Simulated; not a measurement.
Single-point calculation of SiO2

SiO2 (9 atoms in the cell), computed with DFT PBE, scalar-relativistic, plane waves, PAW, PAW set soft_1, no spin polarisation.

The structure derives from an entry of the Crystallography Open Database. Figures and captions count atoms from 1; the log counts them from 0 in places.

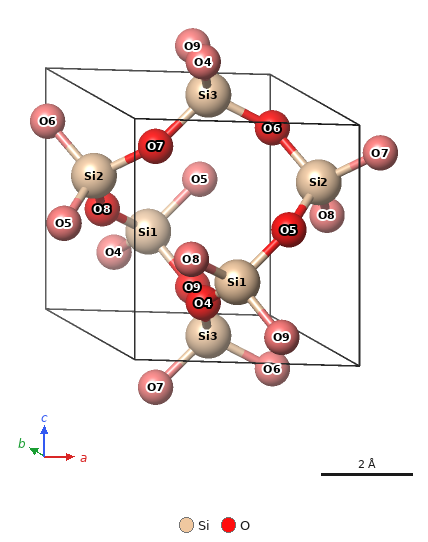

Fig. 1: The structure (ball-and-stick view of the cell of the calculation, seen slightly off an axis; neighbours outside the cell are drawn fainter; atoms are numbered from 1 in the order of the input). An atom can appear more than once, as a periodic image. Near neighbours in the periodic cell (some may lie outside the picture): Si has 4 O at 1.62 to 1.65 Å; O has 2 Si at 1.62 to 1.65 Å.

**The input**
```yaml
crystal:
  lattice:
    - [5.0216032327, 0.0, 0.0]
    - [-2.5108016163, 4.3488359672, 0.0]
    - [0.0, 0.0, 5.5097042161]
  atoms:
    - { symbol: Si, position: [0.4568345643, 0.0, 0.3333333333] }
    - { symbol: Si, position: [0.0, 0.4568345643, 0.6666666667] }
    - { symbol: Si, position: [0.5431654357, 0.5431654357, 0.0] }
    - { symbol: O, position: [0.4056606965, 0.2538840278, 0.1933664266] }
    - { symbol: O, position: [0.7461159722, 0.1517766687, 0.5266997599] }
    - { symbol: O, position: [0.8482233313, 0.5943393035, 0.8600330932] }
    - { symbol: O, position: [0.2538840278, 0.4056606965, 0.8066335734] }
    - { symbol: O, position: [0.1517766687, 0.7461159722, 0.4733002401] }
    - { symbol: O, position: [0.5943393035, 0.8482233313, 0.1399669068] }
basis:
  ecutwfc: 520.0
kpoints:
  mp_grid: { grid: [6, 6, 4] }
hamiltonian:
  xc: pbe
  pseudopotentials: { kind: paw, paw: { folder: soft_1 } }
scf:
  occupations: { method: gaussian, width: 0.05 }
output:
  forces: true
  stress: true
  eigenvalues: true
  write_density: true
  write_potential: true
  elf: true
  volumetric_format: npy
```

Machine: 2 threads of Arm Neoverse N1, 98 GiB of memory available, shared host.

Command:
```bash
dft run input.yaml --threads 2 --pin off --max-ram 4096MiB --backend cpu --events-out ev --progress --plain --runs-dir out
```

**The program's output**
```
Engine: dft, aarch64-unknown-linux-gnu
Pseudopotentials: kind: paw
Pseudopotential: Si, paw, valence charge 4, recommended cutoff 420 eV (normal), [file]
Pseudopotential: O, paw, valence charge 6, recommended cutoff 420 eV (normal), [file]
Functional definition: PBE
  parameter kappa = 0.804
  parameter beta = 0.06672455060314922
  exchange = pbe_x(kappa = kappa, mu = beta*pi^2/3)
  correlation = pbe_c(beta = beta)
Crystal: 9 atoms, lattice volume = 120.322 Å³
Basis set: ecut = 520 eV, 3225 PW (Γ), exchange–correlation on 80×80×90 points (8 copies of the dense FFT grid, shifted against one another)
Bands: 33, of which v1, the nominal top of the filled ones, is band 24 counted from 1 (23 counted from 0)
Symmetry: 6 space group operations
Space group: P3121 (ITA 152), of the structure as read, at distance tolerance 4.9e-5 Å
k-points: 24 of 144 (time reversal used)
Non-local potential: Si, projectors of the file, l = 0: 2, l = 1: 2, l = 2: 1
Non-local potential: O, projectors of the file, l = 0: 2, l = 1: 2, l = 2: 1
PAW form: soft (Blöchl's): semilocal exchange-correlation on the pseudo side does not see the compensation charge
PAW one-centre angular grid: Si, 110 points (default); XC on 64 Gauss nodes
PAW one-centre angular grid: O, 110 points (default); XC on 64 Gauss nodes
Initial density: superposition of atomic densities (chi_scale 0.1, normalization cell, long waves kept (reshape's long-wave potential 0.02 eV rms))
Initial wavefunctions: pseudopotential atomic-orbital guess
Functional: x = pbe(κ = 0.804, μ = 0.2195149727645171), c = pbe(β = 0.06672455060314922)
SCF iter   1: F=—  HF=-5326.873542 eV  |F-HF|=—  |Δ(HF+E_count)|=         —  Δρ=1.28e-1  dr2=1.79e1  ethr=3.10e-3  ⟨swp⟩=7.0  Hψ=4234  notcnv=0  defer=14
preconditioner: auto → Resta (q_TF=auto, 2.341 Å⁻¹)  ε∞=2.8  [insulator: Δε(μ)=6.857 eV  Ē_g=17.662 eV  σ=0.050 eV  W_gap=1.00  n_scr=22 (ndim 8)  ℏωp=23.5 eV  f_vac=0.013  D(μ)=0.00/eV (n_scr^D=0)  ε∞_Penn≈2.8]
SCF iter   2: F=—  HF=-5322.001732 eV  |F-HF|=—  |Δ(HF+E_count)|=    4.87e0  Δρ=4.31e-2  dr2=9.17e-1  ethr=3.10e-3  ⟨swp⟩=4.4  Hψ=2189  notcnv=0  defer=39
SCF iter   3: F=—  HF=-5321.951298 eV  |F-HF|=—  |Δ(HF+E_count)|=   5.04e-2  Δρ=2.16e-2  dr2=2.99e-1  ethr=1.91e-3  ⟨swp⟩=2.0  Hψ=959  notcnv=0  defer=39
SCF iter   4: F=—  HF=-5321.973324 eV  |F-HF|=—  |Δ(HF+E_count)|=   2.20e-2  Δρ=1.80e-3  dr2=3.41e-3  ethr=6.24e-4  ⟨swp⟩=3.0  Hψ=1490  notcnv=0  defer=39
SCF iter   5: F=—  HF=-5321.977645 eV  |F-HF|=—  |Δ(HF+E_count)|=   4.32e-3  Δρ=7.25e-4  dr2=4.67e-4  ethr=7.11e-6  ⟨swp⟩=2.0  Hψ=1470  notcnv=0  defer=39
SCF iter   6: F=—  HF=-5321.977685 eV  |F-HF|=—  |Δ(HF+E_count)|=   3.97e-5  Δρ=7.57e-5  dr2=7.32e-6  ethr=9.73e-7  ⟨swp⟩=2.0  Hψ=1150  notcnv=0  defer=39
SCF iter   7: F=—  HF=-5321.977696 eV  |F-HF|=—  |Δ(HF+E_count)|=   1.14e-5  Δρ=1.28e-5  dr2=1.36e-7  ethr=1.52e-8  ⟨swp⟩=2.0  Hψ=1368  notcnv=0  defer=39
SCF iter   8: F=-5321.977697 eV  HF=-5321.977697 eV  |F-HF|=2.56e-9  |Δ(HF+E_count)|=   2.80e-7  Δρ=3.56e-6  dr2=1.36e-8  ethr=2.08e-10  ⟨swp⟩=20.7  Hψ=7183  notcnv=0
SCF 1 converged in 8 iterations: F = -5321.977697 eV  dr2 = 1.36e-8
  greatest PAW one-centre occupation: 0.859 electrons in one spin orbital (limit 2), on the O atom at site 7 (counted from 0), in its partial waves of l = 0
```

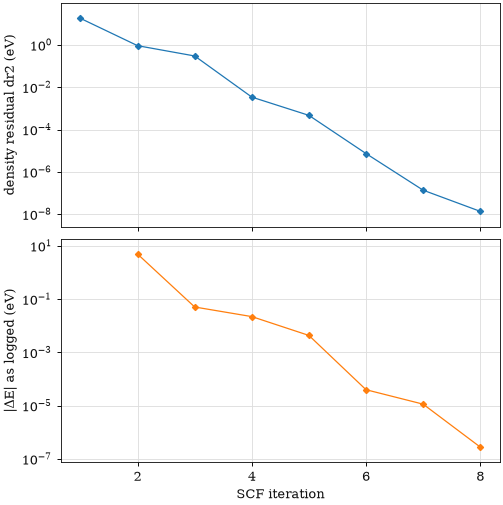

Fig. 2: Convergence of the self-consistent field: density residual dr2 and size of the energy change against the SCF iteration. The residual falls at every step.

```
SCF converged after 8 iterations
Free energy (F): -5321.977697 eV
Harris-Foulkes:  -5321.977697 eV  (|F-HF|=2.56e-9)
Internal energy: -5321.977697 eV  (E = F + TS)
E sigma→0 (E₀):  -5321.977697 eV
Fermi energy:    4.756990 eV
--- Per-component energies (eV) ---
  E_band       = -227.496086
  E_kinetic    = 1161.042139
  E_local      = -3013.810666  (includes V_loc(G=0)·N_el)
  E_nonlocal   = 379.136327
  E_hartree    = 1107.023484
  E_xc         = -601.294322
  E_vxc        = -694.685250  (∫ρ·V_xc dr)
  E_paw        = -2517.676926  (= ΣΔE_a)
  E_vpaw       = -273.223687  (= ΣTr[D̂ρ^β])
  E_aug_tail   = 0.001342  (compensation charges beyond the density's cutoff)
  E_ewald      = -1836.399074
  E_smearing   = -0.000000  (= −TS)
  E_closure    = 0.000000  (closes the sum)
  Σ components = -5321.977697   (vs F -5321.977697, Δ=0.00e0)
--- Forces (eV/Å), atoms counted from 1 ---
  atom   1  Si     1.23166498    -0.00000000     0.00000000
  atom   2  Si    -0.61583249     1.06665316     0.00000000
  atom   3  Si    -0.61583249    -1.06665316    -0.00000000
  atom   4  O      0.31485870     0.07560744     0.46782342
  atom   5  O     -0.22290731     0.23487192     0.46782342
  atom   6  O     -0.09195139    -0.31047936     0.46782342
  atom   7  O     -0.09195139     0.31047936    -0.46782342
  atom   8  O      0.31485870    -0.07560744    -0.46782342
  atom   9  O     -0.22290731    -0.23487192    -0.46782342
  max |Σ_I F_I| component: 1.11e-16 eV/Å
--- Stress (GPa, compression-positive) ---
       -1.836600      -0.000000      -0.000000
       -0.000000      -1.836600      -0.000000
       -0.000000      -0.000000      -0.011411
  P = ⅓ Tr σ = -1.2282 GPa (-12.282 kbar)
--- Band table (eV; the first three rows and the last of 24) ---
  k-point 0: bands = ["-17.1888", "-15.7568", "-15.7568", "-15.1655", "-15.1655", "-15.0750", "-6.2376", "-6.2376", "-3.6072", "-3.2060", "-3.0189", "-3.0189", "-0.7533", "-0.6651", "-0.6651", "-0.5268", "0.4685", "0.4685", "0.6578", "0.9853", "0.9853", "1.6582", "1.6984", "1.6984", "7.4863", "10.6389", "10.6389", "11.6877", "11.6877", "12.1784", "12.7913", "14.0024", "14.0024"]
  k-point 1: bands = ["-17.0763", "-16.2842", "-15.3222", "-15.1826", "-15.1364", "-15.0831", "-7.0515", "-5.1675", "-3.6567", "-3.4235", "-3.4160", "-2.5434", "-0.7553", "-0.6920", "-0.4680", "-0.3262", "0.2644", "0.3682", "0.5092", "0.5324", "0.9965", "1.6840", "1.7574", "1.9775", "8.0544", "10.1923", "10.8816", "11.5917", "11.8717", "12.3290", "12.5620", "13.3123", "13.9850"]
  k-point 2: bands = ["-16.7565", "-16.7565", "-15.2009", "-15.1357", "-15.1056", "-15.1056", "-7.3591", "-4.1523", "-4.1523", "-3.6074", "-3.6074", "-2.2950", "-0.6183", "-0.6183", "-0.4135", "-0.0776", "-0.0776", "0.2004", "0.2004", "0.5078", "0.8476", "1.8203", "1.9526", "1.9526", "9.2782", "9.2782", "10.7934", "11.8175", "11.8175", "12.3278", "12.7950", "12.7950", "13.4328"]
  k-point 23: bands = ["-16.6811", "-16.0371", "-16.0371", "-15.2054", "-15.2054", "-15.1363", "-5.6746", "-5.6746", "-4.6822", "-3.0087", "-3.0087", "-2.8457", "-1.0844", "-0.7550", "-0.7550", "0.0765", "0.1685", "0.1685", "1.1014", "1.1014", "1.1557", "1.2114", "1.4955", "1.4955", "10.0838", "11.0489", "11.0489", "11.6504", "12.0188", "12.0188", "12.3993", "12.3993", "13.5360"]
```

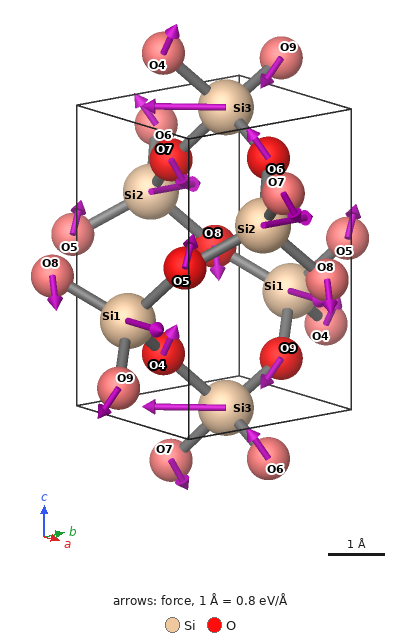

Fig. 3: Forces on the atoms as pink arrows (ball-and-stick view of the cell of the calculation, seen slightly off an axis; neighbours outside the cell are drawn fainter; atoms are numbered from 1 in the order of the input). The largest act on all 3 Si atoms (1.23 eV/Å); all 6 O atoms (0.57 eV/Å). The geometry is not a stationary point of this energy.

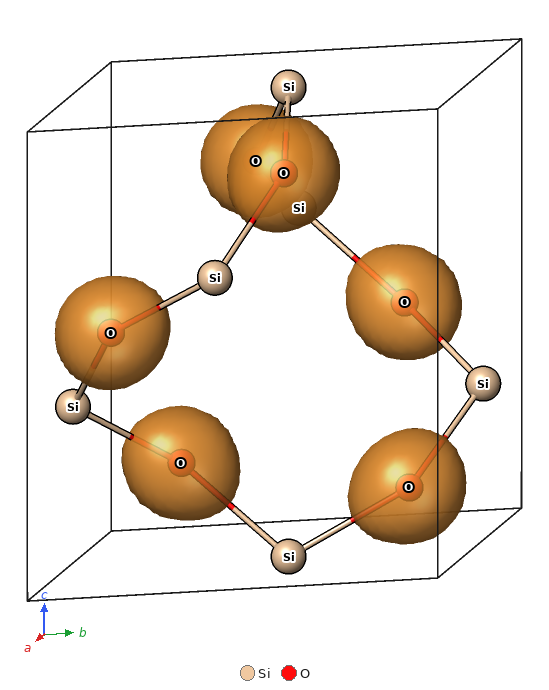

Fig. 4: Isosurface of the valence pseudo-density at 1.5 e/Å³ (orange), seen slightly off an axis. Sticks mark near contacts. The outline is the cell set on symmetry axes. At this value the density breaks into separate islands; it holds about 50 % of the electrons treated as valence. It is pinched off along the Si–O (1.62 Å) contacts. On the grid the lowest density along these lines, outside the cores, is 1 e/Å³ (Si–O, 1.62 Å). The fields are those of the smooth PAW valence density.

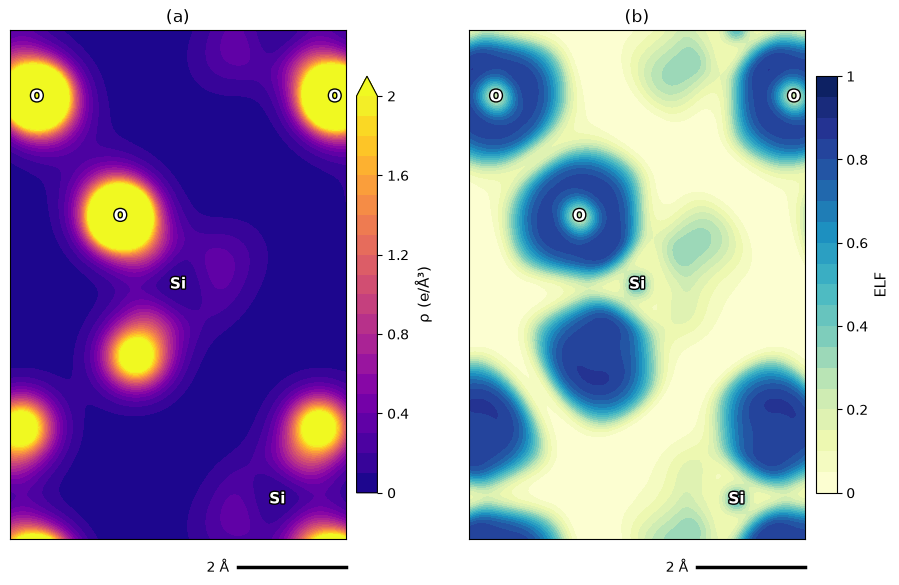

Fig. 5: (a) valence charge density (pseudo); (b) electron localisation function on the (110) plane of the conventional cell. Atoms in the plane: Si and O. Away from the nuclei the density in this plane falls to 0.006 e/Å³ at its lowest.

**Summary**

| quantity | value |
| --- | --- |
| outcome | converged |
| space group (tolerance 0.01 Å) | P3₁21 (152) |
| electrons treated | 48 |
| free energy | −5321.9777 eV |
| Fermi energy | 4.757 eV |
| gap on the k-point mesh | 5.46 eV |
| pressure | −1.23 GPa |
| largest force (length of the vector) | 1.232 eV/Å |
| wall time | 15 s (CPU time 29 s) |
| peak memory | 0.41 GiB |
